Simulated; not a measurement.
# How the atoms sit in SnO

SnO, orthorhombic, space group Pmn2₁ (No. 31), with a = 3.308 Å, b = 5.632 Å and c = 3.689 Å. This is the relaxed structure, by PBEsol with D4 dispersion.

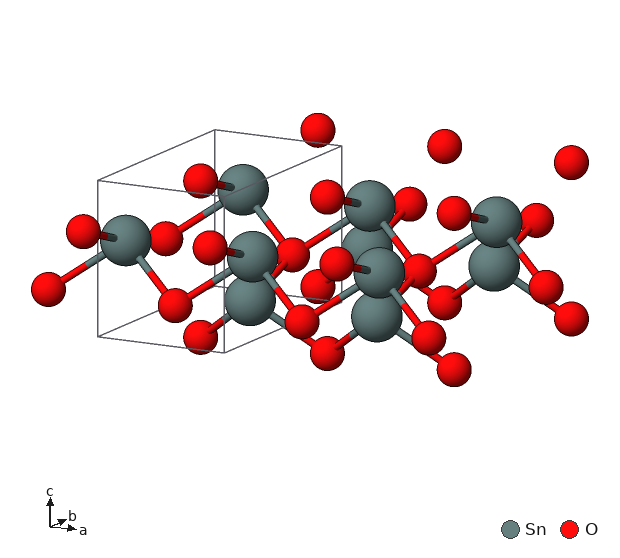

Thin lines mark the conventional cell. Atoms beyond the cell are drawn where they complete the neighbours of those inside.

Around each Sn lie three O, 2.13–2.15 Å away. Each O is bound to three Sn. The bonds drawn link the atoms into layers; none run from one layer to the next.

With 2 formula units in a cell of 68.7 Å³ the density is 6.51 g/cm³. The structure is taken as given: this run doesn't tell whether it is the form that the compound takes at room conditions.

The run (cell relaxation, PBEsol+D4, SnO, 4 atoms, k-mesh 8×4×8, cutoff 420 eV) took 59 s on 4 threads of Arm Neoverse N1, shared host.
